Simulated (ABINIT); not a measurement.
## AlP (F-43m): G0W0 in ABINIT against the exchange cutoff

How does the gap of AlP (F-43m) converge in the exchange cutoff?

Calculated with ABINIT 10.8.3; PBE and many-body steps on it, plane waves.

The database entry behind the starting cell differs from later determinations by our own check (0.1 to 0.3 % short, probably kX units), so it need not match the best structure at ambient conditions.

## Step 1: Starting point

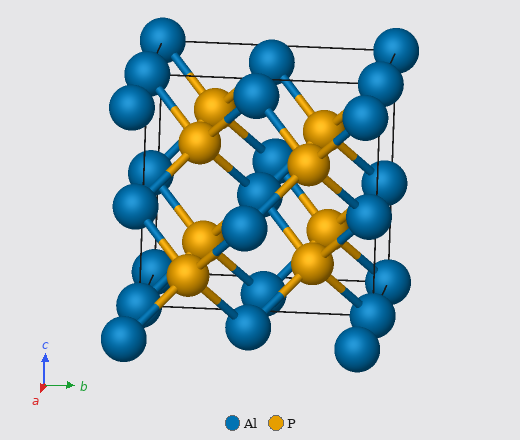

Start, viewed slightly off an axis; aluminium blue, phosphorus orange. 2×1×1 cells are drawn. This picture shows the conventional cell, with its axes. Bonds to atoms that aren't drawn are left out. Some periodic images of atoms are drawn too.

The cell and positions come from the Crystallography Open Database and are kept as given unless a step says otherwise.

## Step 2: Screening, 4×4×4 mesh, 69 bands, screening to 130.6 eV

This step: ABINIT 10.8.3; RPA screening on PBE, plane waves, norm-conserving pseudopotentials.

The RPA dielectric matrix is built and inverted for each q.

Input file run.abi:

```
acell 3*1.0 Angstrom
rprim 
  -0.000000000000 2.725500000000 2.725500000000
  2.725500000000 -0.000000000000 2.725500000000
  2.725500000000 2.725500000000 -0.000000000000
ntypat 2
znucl 13 15
natom 2
typat 1 2
xred 
  0.000000000000 0.000000000000 0.000000000000
  0.250000000000 0.250000000000 0.250000000000
pp_dirpath "pseudos"
pseudos "Al.upf, P.upf"
ecut 18
ngkpt 4 4 4
nshiftk 1
shiftk 0 0 0
kptopt 1
chksymbreak 0
istwfk *1
occopt 1
irdwfk 1
optdriver 3
nband 69
ecuteps 4.8
inclvkb 2
awtr 1
symchi 1
indata_prefix "in"
outdata_prefix "out"
tmpdata_prefix "tmp"
```

Run with:

```sh
OMP_NUM_THREADS=1 mpirun -n 4 abinit run.abi > log
```

The program printed:

```text
.Version 10.8.3 of ABINIT. v10.8.2 released Aug 2026.

 Symmetries : space group F-4 3 m (#216); Bravais cF (face-center cubic)
[... echo of the input left out ...]
== DATASET  1 ==================================================================
-   mpi_nproc: 4, omp_nthreads: 1 (-1 if OMP is not activated)

--- !DatasetInfo
iteration_state: {dtset: 1, }
dimensions: {natom: 2, nkpt: 8, mband: 69, nsppol: 1, nspinor: 1, nspden: 1, mpw: 1008, }
cutoff_energies: {ecut:  18.0, pawecutdg:  -1.0, }
electrons: {nelect:   8.00000000E+00, charge:   0.00000000E+00, occopt:   1.00000000E+00, tsmear:   1.00000000E-02, }

 SCREENING: Calculation of the susceptibility and dielectric matrices

 Based on a program developped by R.W. Godby, V. Olevano, G. Onida, and L. Reining.
 Incorporated in ABINIT by V. Olevano, G.-M. Rignanese, and M. Torrent.
.Using double precision arithmetic ; gwpc =  8

[... cell and pseudopotentials left out ...]
--------------------------------------------------------------------------------

 ==== K-mesh for the wavefunctions ====
 Number of points in the irreducible wedge :     8
[... list of points left out ...]
 Together with 24 symmetry operations and time-reversal symmetry
 yields    64 points in the full Brillouin Zone.

 ==== Q-mesh for the screening function ====
 Number of points in the irreducible wedge :     8
[... list of points left out ...]
 Together with 24 symmetry operations and time-reversal symmetry
 yields    64 points in the full Brillouin Zone.

 setmesh: FFT mesh size selected  =    24x   24x   24
          total number of points  =        13824

 vcoul_init : cutoff-mode = AUXILIARY_FUNCTION
 q-points for optical limit:   1
     1)      0.000010    0.000020    0.000030

- screening: taking advantage of time-reversal symmetry
- Maximum band index for partially occupied states nbvw = 4
- Remaining bands to be divided among processors   nbcw = 65
- Number of bands treated by each node ~16

 Number of electrons calculated from density =    8.0000; Expected =    8.0000
 average of density, n =  0.029277
 r_s =    2.0128
 omega_plasma =   16.5051 [eV]

 calculating chi0 at frequencies [eV] :
  1    0.000000E+00    0.000000E+00
  2    0.000000E+00    1.650509E+01

--------------------------------------------------------------------------------
  q-point number  1        q = ( 0.000000, 0.000000, 0.000000) [r.l.u.]
--------------------------------------------------------------------------------
[... chi0 elements left out ...]
 For q-point:  0.000010 0.000020 0.000030
  dielectric constant =  10.6981
  dielectric constant without local fields =  12.1864

  Average fulfillment of the sum rule on Im[epsilon] for q-point    1 :     82.54  [%]
[... wings left out ...]
  q-point number  2        q = ( 0.250000, 0.000000, 0.000000) [r.l.u.]
--------------------------------------------------------------------------------
[... chi0 elements left out ...]
  Average fulfillment of the sum rule on Im[epsilon] for q-point    2 :     88.88  [%]

 [... 6 further q-points ...]
```

Elapsed: 5.6 s, on 4 MPI ranks of Arm Neoverse V1, shared host; peak memory 0.4 GiB.

This step gave:

| Item | Value |
| --- | --- |
| ε∞ with local fields, on this mesh, along the program's q direction | 10.70 |
| the same without local fields | 12.19 |
| plasma frequency | 16.51 eV |
| plane waves in the screening matrix | 137 |

Local fields lower ε∞ by 12 %. On a Γ-centred mesh this coarse the value itself is usually too large, while a short band sum pulls it down.

## Step 3: 1.8 Ha

This step: G0W0 on PBE, plane waves, norm-conserving pseudopotentials.

run.abi: that of step 2 with these lines changed.

```diff
@@ -23,8 +23,17 @@
 irdwfk 1
-optdriver 3
+optdriver 4
 nband 69
+gwcalctyp 0
+ecutsigx 1.8
+symsigma 1
+nkptgw 2
+kptgw 
+  0.0000000000 0.0000000000 0.0000000000
+  0.5000000000 0.5000000000 0.0000000000
+bdgw 
+  2 8
+  3 6
 ecuteps 4.8
-inclvkb 2
-awtr 1
-symchi 1
+irdscr 1
+ppmodel 1
 indata_prefix "in"
```

The program printed:

```text
.Version 10.8.3 of ABINIT. v10.8.2 released Aug 2026.

 Symmetries : space group F-4 3 m (#216); Bravais cF (face-center cubic)
[... echo of the input left out ...]
== DATASET  1 ==================================================================
-   mpi_nproc: 4, omp_nthreads: 1 (-1 if OMP is not activated)

--- !DatasetInfo
iteration_state: {dtset: 1, }
dimensions: {natom: 2, nkpt: 8, mband: 69, nsppol: 1, nspinor: 1, nspden: 1, mpw: 1008, }
cutoff_energies: {ecut:  18.0, pawecutdg:  -1.0, }
electrons: {nelect:   8.00000000E+00, charge:   0.00000000E+00, occopt:   1.00000000E+00, tsmear:   1.00000000E-02, }

 SIGMA: Calculation of the GW corrections

 Based on a program developped by R.W. Godby, V. Olevano, G. Onida, and L. Reining.
 Incorporated in ABINIT by V. Olevano, G.-M. Rignanese, and M. Torrent.
.Using double precision arithmetic ; gwpc =  8

[... cell and pseudopotentials left out ...]
--------------------------------------------------------------------------------

 ==== K-mesh for the wavefunctions ====
 Number of points in the irreducible wedge :     8
[... list of points left out ...]
 Together with 24 symmetry operations and time-reversal symmetry
 yields    64 points in the full Brillouin Zone.

 ==== Q-mesh for screening function ====
 Number of points in the irreducible wedge :     8
[... list of points left out ...]
 Together with 24 symmetry operations and time-reversal symmetry
 yields    64 points in the full Brillouin Zone.

 vcoul_init : cutoff-mode = AUXILIARY_FUNCTION
 q-points for optical limit:   1
     1)      0.000010    0.000020    0.000030
 setmesh: FFT mesh size selected  =    18x   18x   18
          total number of points  =         5832

 Number of electrons calculated from density =    8.0000; Expected =    8.0000
 average of density, n =  0.029277
 r_s =    2.0128
 omega_plasma =   16.5051 [eV]

 === KS Band Gaps ===
  >>>> For spin  1
   Minimum direct gap =   3.3252 [eV], located at k-point      :   0.0000  0.0000  0.0000
   Fundamental gap    =   1.5639 [eV], Top of valence bands at :   0.0000  0.0000  0.0000
                                       Bottom of conduction at :   0.5000  0.5000  0.0000
 SIGMA fundamental parameters:
 PLASMON POLE MODEL  1
 number of plane-waves for SigmaX                   27
 number of plane-waves for SigmaC and W             27
 number of plane-waves for wavefunctions           965
 number of bands                                    69
 number of independent spin polarizations            1
 number of spinorial components                      1
 number of k-points in IBZ                           8
 number of q-points in IBZ                           8
 number of symmetry operations                      24
 number of k-points in BZ                           64
 number of q-points in BZ                           64
 number of frequencies for dSigma/dE                 9
 frequency step for dSigma/dE [eV]                0.25
 number of omega for Sigma on real axis              0
 max omega for Sigma on real axis  [eV]           0.00
 zcut for avoiding poles [eV]                     0.10

 EPSILON^-1 parameters (SCR file):
 dimension of the eps^-1 matrix on file            137
 dimension of the eps^-1 matrix used                27
 number of plane-waves for wavefunctions           965
 number of bands                                    69
 number of q-points in IBZ                           8
 number of frequencies                               2
 number of real frequencies                          1
 number of imag frequencies                          1

 matrix elements of self-energy operator (all in [eV])

 Perturbative Calculation

--- !SelfEnergy_ee
iteration_state: {dtset: 1, }
kpoint     : [   0.000,    0.000,    0.000, ]
spin       : 1
KS_gap     :    3.325
QP_gap     :    4.010
Delta_QP_KS:    0.684
data: !SigmaeeData |
     Band     E0 <VxcDFT>   SigX SigC(E0)      Z dSigC/dE  Sig(E)    E-E0       E
        2   3.875 -11.917 -13.308   1.908   0.779  -0.284 -11.514   0.402   4.277
        3   3.875 -11.917 -13.308   1.908   0.779  -0.284 -11.514   0.402   4.277
        4   3.875 -11.917 -13.308   1.908   0.779  -0.284 -11.514   0.402   4.277
        5   7.200 -10.063  -4.670  -4.015   0.789  -0.267  -8.976   1.087   8.287
        6   8.440  -9.549  -4.471  -4.034   0.784  -0.276  -8.730   0.818   9.258
        7   8.440  -9.549  -4.471  -4.034   0.784  -0.276  -8.730   0.818   9.258
        8   8.440  -9.549  -4.471  -4.034   0.784  -0.276  -8.730   0.818   9.258

--- !SelfEnergy_ee
iteration_state: {dtset: 1, }
kpoint     : [   0.500,    0.500,    0.000, ]
spin       : 1
KS_gap     :    3.679
QP_gap     :    4.120
Delta_QP_KS:    0.440
data: !SigmaeeData |
     Band     E0 <VxcDFT>   SigX SigC(E0)      Z dSigC/dE  Sig(E)    E-E0       E
        3   1.760 -10.976 -13.526   2.471   0.766  -0.306 -11.036  -0.061   1.699
        4   1.760 -10.976 -13.526   2.471   0.766  -0.306 -11.036  -0.061   1.699
        5   5.439  -8.285  -4.227  -3.582   0.799  -0.252  -7.905   0.380   5.819
        6   6.343  -9.002  -4.615  -3.599   0.796  -0.256  -8.375   0.627   6.970

== END DATASET(S) ==============================================================
================================================================================

 -outvars: echo values of variables after computation  --------
           etotal      0.0000000000E+00
            nband          69
             nkpt           8
          spgroup         216
 [... the other variables as echoed above ...]

 Calculation completed.
```

Wall time 2.3 s (4 MPI ranks); peak memory 0.08 GiB.

This step gave:

```
G0W0 gap on the points computed              : 1.542 eV
starting gap on the mesh                     : 1.564 eV
k of the valence top                         : 0, 0, 0
k of the conduction bottom                   : 0.5, 0.5, 0
Z at the valence top                         : 0.779
Z at the conduction bottom                   : 0.799
least direct G0W0 gap on the computed points : 4.010 eV
```

## Step 4: 3.6 Ha

run.abi: that of step 3 with these lines changed.

```diff
@@ -26,3 +26,3 @@
 gwcalctyp 0
-ecutsigx 1.8
+ecutsigx 3.6
 symsigma 1
```

The program printed:

```text
.Version 10.8.3 of ABINIT. v10.8.2 released Aug 2026.

 Symmetries : space group F-4 3 m (#216); Bravais cF (face-center cubic)
[... echo of the input left out ...]
== DATASET  1 ==================================================================
-   mpi_nproc: 4, omp_nthreads: 1 (-1 if OMP is not activated)

--- !DatasetInfo
iteration_state: {dtset: 1, }
dimensions: {natom: 2, nkpt: 8, mband: 69, nsppol: 1, nspinor: 1, nspden: 1, mpw: 1008, }
cutoff_energies: {ecut:  18.0, pawecutdg:  -1.0, }
electrons: {nelect:   8.00000000E+00, charge:   0.00000000E+00, occopt:   1.00000000E+00, tsmear:   1.00000000E-02, }

 SIGMA: Calculation of the GW corrections

 Based on a program developped by R.W. Godby, V. Olevano, G. Onida, and L. Reining.
 Incorporated in ABINIT by V. Olevano, G.-M. Rignanese, and M. Torrent.
.Using double precision arithmetic ; gwpc =  8

[... cell and pseudopotentials left out ...]
--------------------------------------------------------------------------------

 ==== K-mesh for the wavefunctions ====
 Number of points in the irreducible wedge :     8
[... list of points left out ...]
 Together with 24 symmetry operations and time-reversal symmetry
 yields    64 points in the full Brillouin Zone.

 ==== Q-mesh for screening function ====
 Number of points in the irreducible wedge :     8
[... list of points left out ...]
 Together with 24 symmetry operations and time-reversal symmetry
 yields    64 points in the full Brillouin Zone.

 vcoul_init : cutoff-mode = AUXILIARY_FUNCTION
 q-points for optical limit:   1
     1)      0.000010    0.000020    0.000030
 setmesh: FFT mesh size selected  =    24x   24x   24
          total number of points  =        13824

 Number of electrons calculated from density =    8.0000; Expected =    8.0000
[...]
number of omega for Sigma on real axis              0
 max omega for Sigma on real axis  [eV]           0.00
 zcut for avoiding poles [eV]                     0.10

 EPSILON^-1 parameters (SCR file):
 dimension of the eps^-1 matrix on file            137
 dimension of the eps^-1 matrix used                89
 number of plane-waves for wavefunctions           965
 number of bands                                    69
 number of q-points in IBZ                           8
 number of frequencies                               2
 number of real frequencies                          1
 number of imag frequencies                          1

 matrix elements of self-energy operator (all in [eV])

 Perturbative Calculation

--- !SelfEnergy_ee
iteration_state: {dtset: 1, }
kpoint     : [   0.000,    0.000,    0.000, ]
spin       : 1
KS_gap     :    3.325
QP_gap     :    4.183
Delta_QP_KS:    0.857
data: !SigmaeeData |
     Band     E0 <VxcDFT>   SigX SigC(E0)      Z dSigC/dE  Sig(E)    E-E0       E
        2   3.875 -11.917 -14.122   1.576   0.768  -0.302 -12.400  -0.483   3.392
        3   3.875 -11.917 -14.122   1.576   0.768  -0.302 -12.400  -0.483   3.392
        4   3.875 -11.917 -14.122   1.576   0.768  -0.302 -12.400  -0.483   3.392
[...]
--- !SelfEnergy_ee
iteration_state: {dtset: 1, }
kpoint     : [   0.500,    0.500,    0.000, ]
spin       : 1
KS_gap     :    3.679
QP_gap     :    4.478
Delta_QP_KS:    0.798
data: !SigmaeeData |
     Band     E0 <VxcDFT>   SigX SigC(E0)      Z dSigC/dE  Sig(E)    E-E0       E
[...]
5   5.439  -8.285  -4.470  -3.631   0.796  -0.257  -8.139   0.146   5.585
        6   6.343  -9.002  -4.920  -3.702   0.792  -0.263  -8.701   0.301   6.644

== END DATASET(S) ==============================================================
================================================================================

 -outvars: echo values of variables after computation  --------
           etotal      0.0000000000E+00
            nband          69
             nkpt           8
          spgroup         216
 [... the other variables as echoed above ...]

 Calculation completed.
```

Wall time 3.2 s (4 MPI ranks); peak memory 0.39 GiB; 12 s of CPU time.

Numbers from this step:

```
G0W0 gap on the points computed              : 2.193 eV
starting gap on the mesh                     : 1.564 eV
k of the valence top                         : 0, 0, 0
k of the conduction bottom                   : 0.5, 0.5, 0
Z at the valence top                         : 0.768
Z at the conduction bottom                   : 0.796
least direct G0W0 gap on the computed points : 4.182 eV
```

(Part 1 of 2 ends here.)

[Paths, hosts, dates, memory and timing lines, banners, echoed tables and standing remarks are left out of the program output.]

[Logs are printed without paths, hosts, clocks, repeated set-up lines and the standing remarks that a program may print on its own settings, such as how far it seeks lower states.]

[Runs of the session that timed out or met a known fault of the program may be left out.]

[Hosts, paths, dates, database ids (printed as entryN), source tags and the programs' standing remarks are cut or masked in the printed files.]

[G0W0 gaps are taken among the corrected bands and points alone; a level outside them can change the order at an edge.]

[Where the unnamed code stands beside ABINIT at settings called matched, ABINIT's density can come from a denser mesh and the files from another edition; pairs whose starting gaps differed by over 0.03 eV were left out, so agreement reads better than it is.]
